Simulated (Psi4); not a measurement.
**PH3 (phosphine) at HSE06/aug-cc-pVTZ**

What is the energy change on altering one bond length of PH3 (phosphine) at HSE06/aug-cc-pVTZ? 

The calculation is run with Psi4 1.11.

**The experiment to reproduce.**

From NIST CCCBDB, for the gas: dipole moment 0.58 D.

How close the calculation comes is told below.

## 1. Starting point

PH3: 4 atoms, total charge 0, spin state singlet. As SMILES, `P`. Geometry: relaxed at PBE0-D4/def2-TZVP.

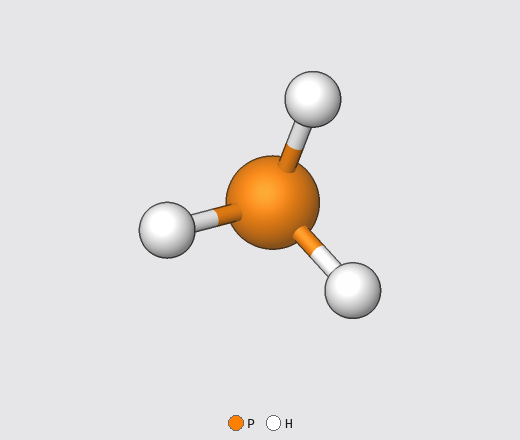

Viewed from a chosen angle; phosphorus orange, hydrogen white.

## 2. Energy and gradient at HSE06/aug-cc-pVTZ

File h3p.in:

```
memory 1600 mb

molecule mol {
  0 1
  P      0.65384524    -0.61699558    -0.62890085
  H      1.19222821    -0.06425069     1.94074873
  H     -1.90011962    -1.25288842    -0.10809233
  H      0.05423514     1.93413469    -1.20356657
  units bohr
  symmetry c1
  no_reorient
  no_com
}

set {
  basis                aug-cc-pVTZ
  reference            rks
  puream               true
  e_convergence        1e-09
  d_convergence        1e-08
  scf_type             pk
  dft_radial_points    99
  dft_spherical_points 590
}

energy_value, wavefunction = gradient("hse06", return_wfn=True)
oeprop(wavefunction, "DIPOLE", "MAYER_INDICES", "WIBERG_LOWDIN_INDICES")
print_variables()
```

Started as:

```sh
$ psi4 -i h3p.in -o h3p.out -n 1
```

h3p.out, shortened:

```text
[...]
  Running in c1 symmetry.
[...]
  Nuclear repulsion =   17.542621848700300
[...]
  Multiplicity = 1
[...]
  Nalpha       = 9
  Nbeta        = 9
[...]
    Number of basis functions: 119
[...]
   @RKS iter   1:  -342.97871000231788   -2.25125e-01   2.88802e-03 DIIS/ADIIS
[...]
   @RKS iter   8:  -343.03663824108361   -3.46745e-12   3.76262e-09 DIIS
[...]
    Orbital Energies [Eh]
    ---------------------
    Doubly Occupied:
       1A    -77.222990     2A     -6.595566     3A     -4.730917
       4A     -4.730917     5A     -4.727064     6A     -0.648547
       7A     -0.381438     8A     -0.381404     9A     -0.275079
[...]
  @RKS Final Energy:  -343.03663824108361
   => Energetics <=
    Nuclear Repulsion Energy =             17.5426218487002998
    One-Electron Energy =                -508.5248221216959337
    Two-Electron Energy =                 166.5024273486831419
    DFT Exchange-Correlation Energy =     -18.5568653167711020
    Empirical Dispersion Energy =           0.0000000000000000
    VV10 Nonlocal Energy =                  0.0000000000000000
    Total Energy =                       -343.0366382410835513
[...]
  -Total Gradient:
     Atom            X                  Y                   Z
    ------   -----------------  -----------------  -----------------
       1       -0.000626892981     0.000603274846     0.000579514464
       2       -0.000316259165    -0.000097221459    -0.000821151263
       3        0.000822101805     0.000332591420    -0.000071112915
       4        0.000115797731    -0.000833422817     0.000317698149
[...]
 Multipole Moments:
 ------------------------------------------------------------------------------------
     Multipole            Electronic (a.u.)      Nuclear  (a.u.)        Total (a.u.)
 ------------------------------------------------------------------------------------
 L = 1.  Multiply by 2.5417464519 to convert [e a0] to [Debye]
 Dipole X            :         -9.3065279            9.1540223           -0.1525056
 Dipole Y            :          8.7818889           -8.6379381            0.1439508
 Dipole Z            :          8.9510646           -8.8044229            0.1466417
 Magnitude           :                                                    0.2558976
[...]
```

It took 36 s on 1 thread of Intel Xeon 6975P-C (Granite Rapids), shared host; peak memory 1.1 GiB.

## 3. The distorted shape, same level

File calc.py:

```python
import psi4

psi4.set_memory('1600 MB')
psi4.set_num_threads(1)
psi4.set_output_file('psi4.out', False)

geom = psi4.geometry("""
0 1
P      0.504648    -1.001493    -0.180752
H      0.789548    -0.708993     1.179048
H     -0.846852    -1.337993     0.094848
H      0.028700     1.023500    -0.636900
symmetry c1
no_reorient
no_com
""")

options = {'basis': 'aug-cc-pVTZ', 'puream': True, 'e_convergence': 1e-09, 'd_convergence': 1e-08, 'scf_type': 'pk', 'dft_radial_points': 99, 'dft_spherical_points': 590}
psi4.set_options(options)

E = psi4.gradient("HSE06")
print('gradient / Eh bohr^-1')
print(E.np.round(6))
for k, v in sorted(psi4.core.scalar_variables().items()):
    print(f'{k:45s} {v:18.10f}')
```

Started as:

```sh
$ python calc.py
```

psi4.out, shortened:

```text
[...]
  Running in c1 symmetry.
[...]
  Nuclear repulsion =   15.569137306333706
[...]
  Multiplicity = 1
[...]
  Nalpha       = 9
  Nbeta        = 9
[...]
    Number of basis functions: 119
[...]
   @RKS iter   1:  -342.88418704268167   -2.87663e-01   3.00284e-03 ADIIS/DIIS
[...]
   @RKS iter  10:  -342.96235693697952   -4.03588e-12   1.85816e-09 DIIS
[...]
    Orbital Energies [Eh]
    ---------------------
    Doubly Occupied:
       1A    -77.260668     2A     -6.627034     3A     -4.763798
       4A     -4.761509     5A     -4.758375     6A     -0.635696
       7A     -0.391506     8A     -0.322531     9A     -0.276303
[...]
  @RKS Final Energy:  -342.96235693697952
   => Energetics <=
    Nuclear Repulsion Energy =             15.5691373063337064
    One-Electron Energy =                -504.2886215936688927
    Two-Electron Energy =                 164.2184102913289223
    DFT Exchange-Correlation Energy =     -18.4612829409732200
    Empirical Dispersion Energy =           0.0000000000000000
    VV10 Nonlocal Energy =                  0.0000000000000000
    Total Energy =                       -342.9623569369795177
[...]
 Multipole Moments:
 ------------------------------------------------------------------------------------
     Multipole            Electronic (a.u.)      Nuclear  (a.u.)        Total (a.u.)
 ------------------------------------------------------------------------------------
 L = 1.  Multiply by 2.5417464519 to convert [e a0] to [Debye]
 Dipole X            :        -14.3404687           14.2506439           -0.0898247
 Dipole Y            :         30.1330261          -30.3223205           -0.1892944
 Dipole Z            :          4.1651848           -3.9198287            0.2453561
 Magnitude           :                                                    0.3226460
[...]
  -Total Gradient:
     Atom            X                  Y                   Z
    ------   -----------------  -----------------  -----------------
       1        0.010378542406    -0.058054668376     0.017994193325
       2        0.001141875047    -0.002478234403    -0.001248403115
       3        0.001952970326    -0.002171845109    -0.000716328609
       4       -0.013478729522     0.062710074990    -0.016024482372
[...]
```

On the terminal:

```text
gradient / Eh bohr^-1
[[ 0.010379 -0.058055  0.017994]
 [ 0.001142 -0.002478 -0.001248]
 [ 0.001953 -0.002172 -0.000716]
 [-0.013479  0.06271  -0.016024]]
CURRENT ENERGY                                   -342.9623569370
CURRENT REFERENCE ENERGY                         -342.9623569370
DD SOLVATION ENERGY                                 0.0000000000
DFT FUNCTIONAL TOTAL ENERGY                      -342.9623569370
DFT TOTAL ENERGY                                 -342.9623569370
DFT VV10 ENERGY                                     0.0000000000
DFT XC ENERGY                                     -18.4612829410
GRID ELECTRONS ALPHA                                9.0000001345
GRID ELECTRONS BETA                                 9.0000001345
GRID ELECTRONS TOTAL                               18.0000002691
NUCLEAR REPULSION ENERGY                           15.5691373063
ONE-ELECTRON ENERGY                              -504.2886215937
PCM POLARIZATION ENERGY                             0.0000000000
PE ENERGY                                           0.0000000000
SCF ITERATION ENERGY                             -342.9623569370
SCF ITERATIONS                                     10.0000000000
SCF TOTAL ENERGY                                 -342.9623569370
TWO-ELECTRON ENERGY                               164.2184102913
XC GRID RADIAL POINTS                              99.0000000000
XC GRID SPHERICAL POINTS                          590.0000000000
XC GRID TOTAL POINTS                           227818.0000000000
```

Wall time 39 s (1 thread of Intel Xeon 6975P-C (Granite Rapids), shared host); peak memory 1.1 GiB.

## 4. Results

Level: HSE06/aug-cc-pVTZ.

| quantity | value |
| --- | --- |
| first shape: total energy | -343.03664 Eh |
| first shape: dipole moment | 0.65 D |
| first shape: HOMO energy | -7.49 eV |
| first shape: LUMO energy | -0.44 eV |
| first shape: HOMO–LUMO gap | 7.05 eV |
| first shape: largest force on an atom | 0.054 eV/Å |
| distorted shape: total energy | -342.96236 Eh |
| distorted shape: dipole moment | 0.82 D |
| distorted shape: HOMO energy | -7.52 eV |
| distorted shape: LUMO energy | -2.67 eV |
| distorted shape: HOMO–LUMO gap | 4.85 eV |
| distorted shape: largest force on an atom | 3.400 eV/Å |
| energy change with the P1–H4 bond stretched from 1.420 to 2.130 Å | 2.021 eV |

**Reading.** With the P1–H4 bond stretched from 1.420 to 2.130 Å the energy rises by 2.02 eV (47 kcal/mol). The first shape isn't relaxed at this level, so the change isn't measured from a minimum. Experiment gives 0.58 D for the dipole moment (NIST CCCBDB), so the computed value is 0.07 D (12 %) too high.
